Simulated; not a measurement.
# How Si3NiP4 absorbs and reflects light

Aim: the dielectric function of Si3NiP4, and the optical constants that follow from it.

Calculated with an electronic-structure code; DFT, PBEsol+U, plane-wave PAW, default files, scalar-relativistic, independent-particle optical response without local fields.

### 1. The structure

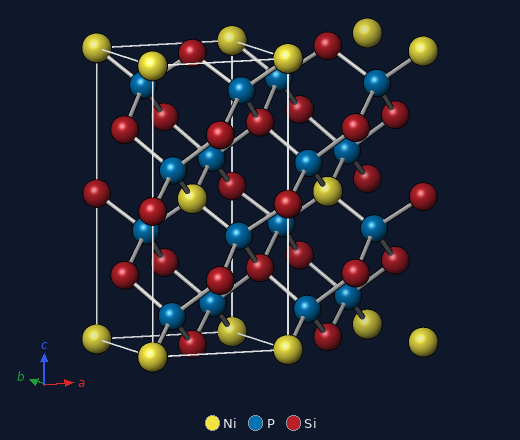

Start, viewed slightly off an axis; nickel yellow, phosphorus blue, silicon red. 2×1×1 cells are drawn. This picture shows the conventional cell, with its axes. Bonds to atoms that aren't drawn are left out. Some periodic images of atoms are drawn too.

### 2. Ground state and bands

First the ground state: is it a metal or has it a gap?

This step: DFT, PBEsol+U, plane-wave PAW, default files, scalar-relativistic, ground state.

File input.yaml:

```yaml
crystal:
  lattice:
    - [-2.5799, 2.5799, 5.175]
    - [2.5799, -2.5799, 5.175]
    - [2.5799, 2.5799, -5.175]
  atoms:
    - { symbol: Ni, position: [0.0, 0.0, 0.0], spin: 1.0 }
    - { symbol: P, position: [0.3614, 0.3614, 0.4856] }
    - { symbol: P, position: [0.1242, 0.6386, 0.0] }
    - { symbol: P, position: [0.8758, 0.8758, 0.5144] }
    - { symbol: P, position: [0.6386, 0.1242, 0.0] }
    - { symbol: Si, position: [0.75, 0.25, 0.5] }
    - { symbol: Si, position: [0.25, 0.75, 0.5] }
    - { symbol: Si, position: [0.5, 0.5, 0.0] }
magnetization:
  spin_polarized: true
kpoints:
  mp_grid: { grid: [6, 6, 6] }
  band_path:
    path:
      - [[0.0, 0.0, 0.0], [0.5, -0.5, 0.0], [0.5, -0.5, 0.12426678], [0.31213339, -0.31213339, 0.31213339], [0.0, 0.0, 0.0], [0.5, 0.5, -0.5], [0.68786661, 0.31213339, -0.31213339], [0.5, 0.0, 0.0], [0.75, -0.25, -0.25], [0.87573322, 0.12426678, -0.5], [0.5, 0.5, -0.5]]
      - [[0.5, -0.5, 0.0], [0.75, -0.25, -0.25]]
    npoints: 6
scf:
  occupations: { method: fermi_dirac, width: 0.05 }
  n_extra_bands: 13
hamiltonian:
  xc: pbesol
  pseudopotentials: { kind: paw }
  hubbard: [{ species: Ni, l: d, u_eff: 6.2 }]
output:
  forces: true
  stress: true
  populations: true
  write_bands: true
  write_density: true
  write_potential: true
  elf: true
  volumetric_format: npy
```

Launch:

```sh
> dft run input.yaml --threads 8 --pin off --max-ram 16384MiB --backend cpu --events-out ev --progress --plain --runs-dir out
```

Numbers of over 12 decimals in the logs are rounded to 6 here.

Output:

```text
Ni: projections on atomic orbitals take those of the free atom [Ne] 3s2 3p6 3d8 4s2, of charge +0.00 (hamiltonian.pseudopotentials.projection_atoms); the dataset's partial waves leave at most 1.6e-6 of an orbital's norm unspanned inside its sphere
P: projections on atomic orbitals take those of the free atom [Ne] 3s2 3p3, of charge +0.00 (hamiltonian.pseudopotentials.projection_atoms); the dataset's partial waves leave at most 1.0e-7 of an orbital's norm unspanned inside its sphere
Si: projections on atomic orbitals take those of the free atom [Ne] 3s2 3p2, of charge +0.00 (hamiltonian.pseudopotentials.projection_atoms); the dataset's partial waves leave at most 6.1e-8 of an orbital's norm unspanned inside its sphere
scf.n_extra_bands = 13 over 25 filled bands (N_el = 50.0): the run solves 38 bands
Engine: dft, aarch64-unknown-linux-gnu
Pseudopotentials: kind: paw
Pseudopotential: Ni, paw, valence charge 18, recommended cutoff 420 eV (normal), Ni.paw
Pseudopotential: P, paw, valence charge 5, recommended cutoff 420 eV (normal), P.paw
Pseudopotential: Si, paw, valence charge 4, recommended cutoff 420 eV (normal), Si.paw
Functional definition: PBEsol
  exchange = pbesol_x
  correlation = pbesol_c
Crystal: 8 atoms, lattice volume = 137.777 Å³
Basis set: ecut = 420 eV, 2705 PW (Γ), exchange–correlation on 90×90×90 points (8 copies of the dense FFT grid, shifted against one another)
Bands: 38, of which v1, the nominal top of the filled ones, is band 25 counted from 1 (24 counted from 0)
Symmetry: 8 space group operations
Space group: I-42m (ITA 121), of the structure as read, at distance tolerance 5.2e-5 Å
Magnetic group: BNS 121.327 (UNI 987), of the structure as read, at distance tolerance 5.2e-5 Å
k-points: 30 of 216 (time reversal used)
Non-local potential: Ni, projectors of the file, l = 0: 3, l = 1: 2, l = 2: 3, l = 3: 1
Non-local potential: P, projectors of the file, l = 0: 2, l = 1: 2, l = 2: 2
Non-local potential: Si, projectors of the file, l = 0: 2, l = 1: 2, l = 2: 2
PAW form: soft (Blöchl's): semilocal exchange-correlation on the pseudo side does not see the compensation charge
PAW frozen core: Ni, regenerated for the run's functional, and the local potential with it (the file was generated under x = pbe(κ = 0.804, μ = 0.219515), c = pbe(β = 0.066725))
PAW frozen core: P, regenerated for the run's functional, and the local potential with it (the file was generated under x = pbe(κ = 0.804, μ = 0.219515), c = pbe(β = 0.066725))
PAW frozen core: Si, regenerated for the run's functional, and the local potential with it (the file was generated under x = pbe(κ = 0.804, μ = 0.219515), c = pbe(β = 0.066725))
PAW one-centre angular grid: Ni, 590 points (default); XC on 64 Gauss nodes
PAW one-centre angular grid: P, 110 points (default); XC on 64 Gauss nodes
PAW one-centre angular grid: Si, 110 points (default); XC on 64 Gauss nodes
Initial density: superposition of atomic densities (chi_scale 0.1, normalization cell)
Starting moments: Σ|m| = 1 μB on 1 of 8 sites
Initial wavefunctions: pseudopotential atomic-orbital guess
Functional: x = pbesol(κ = 0.804, μ = 0.123457), c = pbesol(β = 0.046)
SCF iter   1: F=—  HF=-10632.583869 eV  |F-HF|=—  |Δ(HF+E_count)|=         —  Δρ=9.04e-2 (↑3.28e-2 ↓9.04e-2)  dr2=2.27e1  dr2_m=1.35e0  M=0.000 μB ∫|m|=0.256 μB  β_m=0.30  ethr=3.10e-3  ⟨swp⟩=9.2  Hψ=13112  notcnv=0  defer=15
preconditioner: auto → Resta (q_TF=auto, 2.304 Å⁻¹)  ε∞=5.1  [insulator: Δε(μ)=1.067 eV  Ē_g=10.185 eV  σ=0.050 eV  W_gap=1.00  n_scr=30 (ndim 8)  ℏωp=20.5 eV  f_vac=0.000  D(μ)=0.00/eV (n_scr^D=0)  ε∞_Penn≈5.1]
spin=Collinear: Resta preconditioning applied to the charge; magnetization (m = ρ↑ − ρ↓) channel mixes plain (no charge-response kernel on spin).
SCF iter   2: F=—  HF=-10630.144321 eV  |F-HF|=—  |Δ(HF+E_count)|=    2.44e0  Δρ=4.34e-2 (↑4.34e-2 ↓2.31e-2)  dr2=3.18e0  dr2_m=2.98e-1  M=0.001 μB ∫|m|=0.581 μB  β_m=0.30  ethr=3.10e-3  ⟨swp⟩=4.2  Hψ=5639  notcnv=0  defer=332
SCF iter   3: F=—  HF=-10629.685990 eV  |F-HF|=—  |Δ(HF+E_count)|=   4.58e-1  Δρ=3.30e-2 (↑1.45e-2 ↓3.30e-2)  dr2=3.09e0  dr2_m=3.51e-1  M=0.000 μB ∫|m|=0.326 μB  β_m=0.30  ethr=3.10e-3  ⟨swp⟩=2.5  Hψ=4828  notcnv=0  defer=254
SCF iter   4: F=—  HF=-10629.398581 eV  |F-HF|=—  |Δ(HF+E_count)|=   2.87e-1  Δρ=3.34e-2 (↑3.34e-2 ↓1.85e-2)  dr2=3.33e0  dr2_m=7.41e-2  M=0.018 μB ∫|m|=0.495 μB  β_m=0.30  ethr=3.10e-3  ⟨swp⟩=3.2  Hψ=4293  notcnv=0  defer=267
SCF iter   5: F=—  HF=-10629.206718 eV  |F-HF|=—  |Δ(HF+E_count)|=   1.92e-1  Δρ=1.86e-2 (↑3.49e-3 ↓1.86e-2)  dr2=3.21e-1  dr2_m=1.38e-1  M=0.001 μB ∫|m|=0.288 μB  β_m=0.30  ethr=3.10e-3  ⟨swp⟩=2.2  Hψ=3725  notcnv=0  defer=232
SCF iter   6: F=—  HF=-10629.203157 eV  |F-HF|=—  |Δ(HF+E_count)|=   3.56e-3  Δρ=8.97e-3 (↑7.24e-3 ↓8.97e-3)  dr2=5.39e-3  dr2_m=8.23e-2  M=0.001 μB ∫|m|=0.260 μB  β_m=0.30  ethr=6.41e-4  ⟨swp⟩=2.3  Hψ=3465  notcnv=0  defer=247
SCF iter   7: F=—  HF=-10629.221305 eV  |F-HF|=—  |Δ(HF+E_count)|=   1.81e-2  Δρ=8.92e-3 (↑4.84e-3 ↓8.92e-3)  dr2=2.23e-2  dr2_m=5.94e-2  M=0.001 μB ∫|m|=0.212 μB  β_m=0.30  ethr=1.08e-5  ⟨swp⟩=2.5  Hψ=3276  notcnv=0  defer=247
SCF iter   8: F=—  HF=-10629.230256 eV  |F-HF|=—  |Δ(HF+E_count)|=   8.95e-3  Δρ=5.92e-3 (↑5.92e-3 ↓5.29e-3)  dr2=2.88e-4  dr2_m=3.96e-2  M=0.001 μB ∫|m|=0.181 μB  β_m=0.30  ethr=1.08e-5  ⟨swp⟩=2.2  Hψ=3762  notcnv=0  defer=247
SCF iter   9: F=—  HF=-10629.236288 eV  |F-HF|=—  |Δ(HF+E_count)|=   6.03e-3  Δρ=5.49e-3 (↑3.98e-3 ↓5.49e-3)  dr2=2.90e-3  dr2_m=2.83e-2  M=0.000 μB ∫|m|=0.150 μB  β_m=0.30  ethr=5.76e-7  ⟨swp⟩=2.4  Hψ=3629  notcnv=0  defer=247
SCF iter  10: F=—  HF=-10629.239980 eV  |F-HF|=—  |Δ(HF+E_count)|=   3.69e-3  Δρ=4.17e-3 (↑3.70e-3 ↓4.17e-3)  dr2=3.07e-4  dr2_m=1.96e-2  M=0.000 μB ∫|m|=0.125 μB  β_m=0.30  ethr=5.76e-7  ⟨swp⟩=2.1  Hψ=3098  notcnv=0  defer=247
[...]
spin-set hold released at iteration 10 (site moments contracting): the magnetisation degrees of freedom join the quasi-Newton model from the next iteration; the mixer history was flushed
[...]
SCF iter  16: F=—  HF=-10629.247580 eV  |F-HF|=—  |Δ(HF+E_count)|=   8.16e-8  Δρ=1.11e-5 (↑9.61e-6 ↓1.11e-5)  dr2=4.27e-7  dr2_m=2.15e-9  M=0.000 μB ∫|m|=0.000 μB  β_m=0.96  ethr=2.00e-10  ⟨swp⟩=19.4  Hψ=19841  notcnv=0
iter 17 did not close the SCF: its close was put off for a magnetic moment that had not settled (scf_convergence_deferred on its scf_iter line)
SCF iter  17: F=-10629.247580 eV  HF=-10629.247580 eV  |F-HF|=2.04e-9  |Δ(HF+E_count)|=   4.20e-8  Δρ=1.08e-6 (↑1.08e-6 ↓5.74e-7)  dr2=2.90e-9  dr2_m=1.24e-10  M=0.000 μB ∫|m|=0.000 μB  β_m=0.98  ethr=2.00e-10  ⟨swp⟩=7.2  Hψ=13552  notcnv=0
SCF iter  18: F=-10629.247580 eV  HF=-10629.247580 eV  |F-HF|=7.82e-11  |Δ(HF+E_count)|=  3.64e-11  Δρ=1.64e-7 (↑1.64e-7 ↓1.32e-7)  dr2=9.33e-11  dr2_m=2.10e-12  M=0.000 μB ∫|m|=0.000 μB  ethr=5.79e-12  ⟨swp⟩=6.0  Hψ=10572  notcnv=0
SCF 1 converged in 18 iterations: F = -10629.247580 eV  dr2 = 9.33e-11
  greatest PAW one-centre occupation: 1.002 electrons in one spin orbital (limit 2), on the Ni atom at site 0 (counted from 0), in its partial waves of l = 1
Symmetry: 1 space group operations
k-points: 112 of 216 (time reversal used)
SCF iter   1: F=—  HF=-10632.576691 eV  |F-HF|=—  |Δ(HF+E_count)|=         —  Δρ=9.15e-2 (↑3.20e-2 ↓9.15e-2)  dr2=2.26e1  dr2_m=1.44e0  M=0.000 μB ∫|m|=0.258 μB  β_m=0.30  ethr=3.10e-3  ⟨swp⟩=9.1  Hψ=48587  notcnv=0  defer=58
preconditioner: auto → Resta (q_TF=auto, 2.304 Å⁻¹)  ε∞=5.1  [insulator: Δε(μ)=1.070 eV  Ē_g=10.185 eV  σ=0.050 eV  W_gap=1.00  n_scr=30 (ndim 8)  ℏωp=20.5 eV  f_vac=0.000  D(μ)=0.00/eV (n_scr^D=0)  ε∞_Penn≈5.1]
spin=Collinear: Resta preconditioning applied to the charge; magnetization (m = ρ↑ − ρ↓) channel mixes plain (no charge-response kernel on spin).
SCF iter   2: F=—  HF=-10630.143102 eV  |F-HF|=—  |Δ(HF+E_count)|=    2.43e0  Δρ=4.40e-2 (↑4.40e-2 ↓2.31e-2)  dr2=3.18e0  dr2_m=3.25e-1  M=0.001 μB ∫|m|=0.597 μB  β_m=0.30  ethr=3.10e-3  ⟨swp⟩=4.0  Hψ=20467  notcnv=0  defer=1390
SCF iter   3: F=—  HF=-10629.675345 eV  |F-HF|=—  |Δ(HF+E_count)|=   4.68e-1  Δρ=3.39e-2 (↑1.47e-2 ↓3.39e-2)  dr2=3.10e0  dr2_m=3.91e-1  M=0.000 μB ∫|m|=0.338 μB  β_m=0.25  ethr=3.10e-3  ⟨swp⟩=2.4  Hψ=17894  notcnv=0  defer=1068
SCF iter   4: F=—  HF=-10629.327302 eV  |F-HF|=—  |Δ(HF+E_count)|=   3.48e-1  Δρ=2.30e-2 (↑2.30e-2 ↓9.66e-3)  dr2=8.33e-1  dr2_m=7.00e-2  M=0.001 μB ∫|m|=0.290 μB  β_m=0.59  ethr=3.10e-3  ⟨swp⟩=2.8  Hψ=13364  notcnv=0  defer=1124
SCF iter   5: F=—  HF=-10629.249838 eV  |F-HF|=—  |Δ(HF+E_count)|=   7.75e-2  Δρ=8.20e-3 (↑8.20e-3 ↓1.79e-3)  dr2=7.77e-2  dr2_m=1.64e-2  M=0.000 μB ∫|m|=0.114 μB  β_m=0.74  ethr=1.67e-3  ⟨swp⟩=2.0  Hψ=11363  notcnv=0  defer=1120
SCF iter   6: F=—  HF=-10629.248243 eV  |F-HF|=—  |Δ(HF+E_count)|=   1.60e-3  Δρ=2.18e-3 (↑2.18e-3 ↓8.77e-4)  dr2=1.22e-2  dr2_m=6.23e-4  M=0.000 μB ∫|m|=0.024 μB  β_m=0.87  ethr=1.55e-4  ⟨swp⟩=2.4  Hψ=12475  notcnv=0  defer=1092
an SCF from ferromagnetic starting moments (1.00, 0.00, 0.00, 0.00, 0.00, 0.00, 0.00, 0.00 Bohr magnetons, atom by atom) was given up at its iteration 6, no further under the state that the run had reached than its residuals left open, since its moments had collapsed: that state stands; the SCF set out from the atoms and, under a Hubbard term, can stand on another filling of the shells than the run's state, so that by this SCF it is not known whether that order lies lower
WARN: the starting moments were not kept: the SCF closed with an absolute magnetisation of 3.6e-6 μB, where they sum to 1 μB in size (1 site). That is at most 0.1 of that sum. Measured as dr2_m measures the in/out step, that magnetisation stands 1.3e-12 eV from none, at or under the dr2_threshold of 1.0e-7 eV: it is no larger than a step whose dr2_m would equal this threshold. The system may hold no moment; this SCF  [...]
NSCF: frozen V_eff on 68 k-points
SCF converged after 18 iterations
Magnetization: 0.0000 μB (25.0000 up, 25.0000 down)
Absolute magnetization: 0.0000 μB (∫|ρ↑−ρ↓|, with the PAW one-centre terms)
Spin contamination: 0.0000 ħ² per cell (⟨S²⟩ above its minimum at these occupations)
Per-site moments (μB) at R_I (Å): [(5.483068996613534e-7, 0.889107), (1.8048579265862326e-7, 0.889107), (1.8048579272001994e-7, 0.889107), (1.804857927488925e-7, 0.889107), (1.8048579269754617e-7, 0.889107), (-2.389782239850024e-7, 0.938859), (-2.389782240563136e-7, 0.938859), (-2.3441367683075375e-7, 0.925065)]
Free energy (F): -10629.247580 eV
Harris-Foulkes:  -10629.247580 eV  (|F-HF|=7.82e-11)
Internal energy: -10629.247299 eV  (E = F + TS)
E sigma→0 (E₀):  -10629.247439 eV
Entropy (-TS):   -0.000281 eV (-0.035 meV/atom)
Fermi energy:    8.715853 eV
--- Per-component energies (eV) ---
  E_band       = -379.454218
  E_kinetic    = 699.194287
  E_local      = -6251.777839  (includes V_loc(G=0)·N_el)
  E_nonlocal   = 857.412750
  E_hartree    = 2706.395835
  E_xc         = -496.892220
  E_vxc        = -498.364562  (∫ρ·V_xc dr)
  E_hubbard    = 2.415580  (on-site DFT+U / exact-exchange correction)
  E_vhub       = -23.523478  (the Hubbard potential's part of the band-sum identity)
  E_paw        = -5315.717624  (= ΣΔE_a)
  E_vpaw       = -575.188485  (= ΣTr[D̂ρ^β])
  E_aug_tail   = 0.000485  (compensation charges beyond the density's cutoff)
  E_ewald      = -2830.754907
  E_core_change = 0.476355  (= ΣΔE_core)
  E_smearing   = -0.000281  (= −TS)
  E_closure    = -0.000000  (closes the sum)
  Σ components = -10629.247580   (vs F -10629.247580, Δ=0.00e0)
--- Forces (eV/Å), atoms counted from 1 ---
  atom   1  Ni     0.00000000    -0.00000000     0.00000000
  atom   2  P     -0.13680743    -0.13680743    -0.02298401
  atom   3  P      0.13680743    -0.13680743     0.02298401
  atom   4  P      0.13680743     0.13680743    -0.02298401
  atom   5  P     -0.13680743     0.13680743     0.02298401
  atom   6  Si     0.00000000     0.00000000    -0.00000000
  atom   7  Si     0.00000000     0.00000000    -0.00000000
  atom   8  Si     0.00000000    -0.00000000    -0.00000000
  max |Σ_I F_I| component: 2.21e-16 eV/Å
--- Stress (GPa, compression-positive) ---
       -0.115597      -0.000000      -0.000000
       -0.000000      -0.115597       0.000000
       -0.000000       0.000000      -0.269673
  P = ⅓ Tr σ = -0.1670 GPa (-1.670 kbar)
--- Band table (eV; the first three rows and the last of 60) ---
  k-point 0 ↑: bands = [... 21 lower, 6.1435, 8.2095, 8.4966, 8.4966, 9.0839, 9.3567, 10.8766, 10.8766, ... 9 higher]
  k-point 1 ↑: bands = [... 21 lower, 6.2625, 7.2358, 7.6813, 8.4447, 9.2612, 10.7930, 10.8905, 11.1059, ... 9 higher]
  k-point 2 ↑: bands = [... 21 lower, 6.4575, 7.0037, 7.4266, 8.3504, 9.7057, 10.3235, 10.8414, 11.1969, ... 9 higher]
  k-point 29 ↓: bands = [... 21 lower, 5.5628, 7.3802, 7.4812, 7.4812, 8.9460, 9.0159, 9.0159, 9.2128, ... 9 higher]
Occupation matrices written to <dir>
--- Löwdin populations: 8 sites ---
  site symbol       q [e]    m [muB]
     0     Ni     17.7300     0.0000
     1      P      5.0930     0.0000
     2      P      5.0930     0.0000
     3      P      5.0930     0.0000
     4      P      5.0930     0.0000
     5     Si      3.6898    -0.0000
     6     Si      3.6898    -0.0000
     7     Si      3.6914    -0.0000
  spilling = 0.016537 (of n_electrons = 50.000000)
```

It took 30 s on 8 threads of Arm Neoverse V1, shared host; peak memory 1.4 GiB; 3.9 min of CPU time.

Reading the cycles: dr2 is the Hartree energy of the density residual (eV), the measure of convergence; HF is the Harris–Foulkes estimate of the energy, which meets the free energy F at convergence.

Numbers from this step:

| Item | Value |
| --- | --- |
| free energy | -10629.2476 eV |
| Fermi energy | 8.716 eV |
| gap by band count | 0.4493 eV |
| electrons | 50 |
| symmetry operations | 8 |
| pressure | -0.1670 GPa |
| volume | 137.8 Å³ |
| gap on the path | 0.4493 eV |

There is a gap, 0.45 eV on the path, so no carriers' term is needed. The cell is left with a pressure of -0.2 GPa and forces up to 0.19 eV/Å, as it stands unrelaxed at this level.

Both spins together. The electronic bands at the labelled points (eV, zero at the Fermi level; v1 is the highest filled band, c1 the lowest empty one):

```tsv
point	v4	v3	v2	v1	c1	c2	c3	c4
Γ	-0.22	-0.22	-0.22	-0.22	0.37	0.37	0.64	0.64
X	-0.57	-0.57	-0.52	-0.52	0.61	0.61	1.33	1.33
Y	-0.91	-0.91	-0.74	-0.74	0.92	0.92	1.89	1.89
S	-1.18	-1.18	-1.07	-1.07	0.45	0.45	1.89	1.89
Γ	-0.22	-0.22	-0.22	-0.22	0.37	0.37	0.64	0.64
Z	-1.24	-1.24	-1.24	-1.24	0.23	0.23	0.30	0.30
S1	-1.18	-1.18	-1.07	-1.07	0.45	0.45	1.89	1.89
N	-1.76	-1.76	-1.03	-1.03	1.71	1.71	1.92	1.92
P	-0.65	-0.65	-0.65	-0.65	1.25	1.25	1.25	1.25
Y1	-0.91	-0.91	-0.74	-0.74	0.92	0.92	1.89	1.89
Z	-1.24	-1.24	-1.24	-1.24	0.23	0.23	0.30	0.30
jump to X	-0.57	-0.57	-0.52	-0.52	0.61	0.61	1.33	1.33
P	-0.65	-0.65	-0.65	-0.65	1.25	1.25	1.25	1.25
```

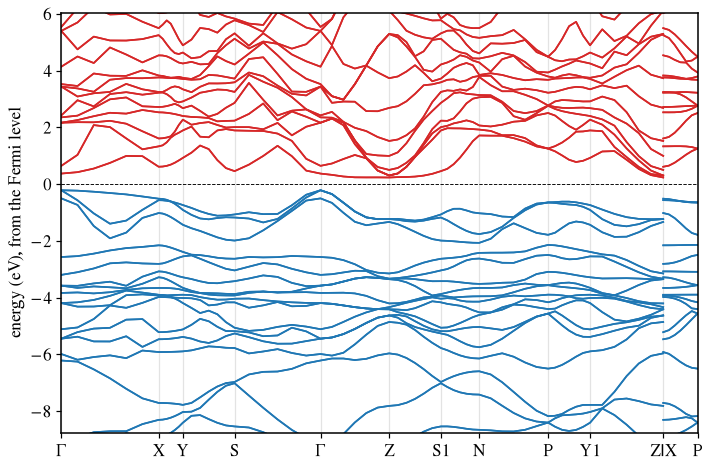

Electronic bands along the path; lines of filled and empty bands in two colours.

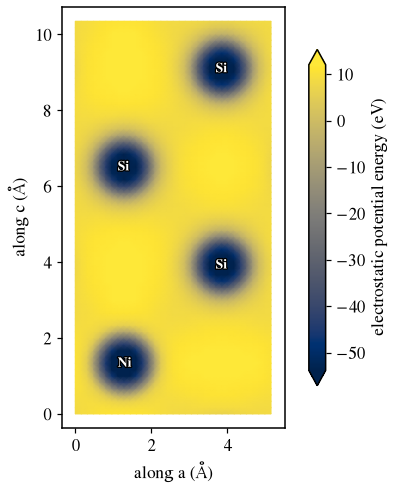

Electrostatic potential energy in the ac plane of the conventional cell at fractional y = 0.000, with atoms of Ni and Si within 0.2 Å of it. With pseudopotentials it is smooth inside the atoms' cores, unlike the true potential. The map starts off the cell's origin, so that atoms lie inside it.

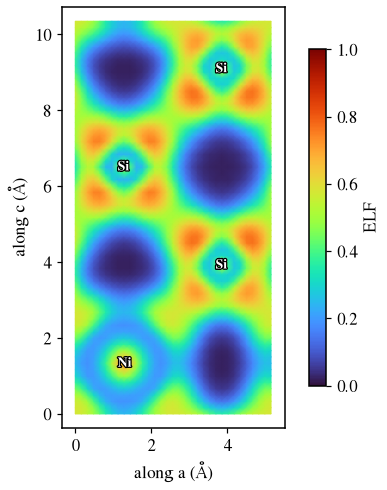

ELF in the ac plane of the conventional cell at fractional y = 0.000, with atoms of Ni and Si within 0.2 Å of it. It is the smooth field of the valence electrons, not physical close to the nuclei. The map starts off the cell's origin, so that atoms lie inside it.

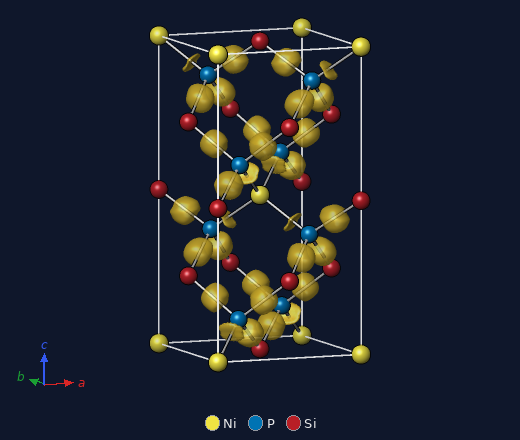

Surface of ELF = 0.85. Bonds to atoms that aren't drawn are left out.

[end of part 1 of 2]

[Logs are printed without paths, hosts, clocks, repeated set-up lines and the standing remarks that a program may print on its own settings, such as how far it seeks lower states.]

[Hosts, paths, dates, database ids (printed as entryN), source tags and the programs' standing remarks are cut or masked in the printed files.]
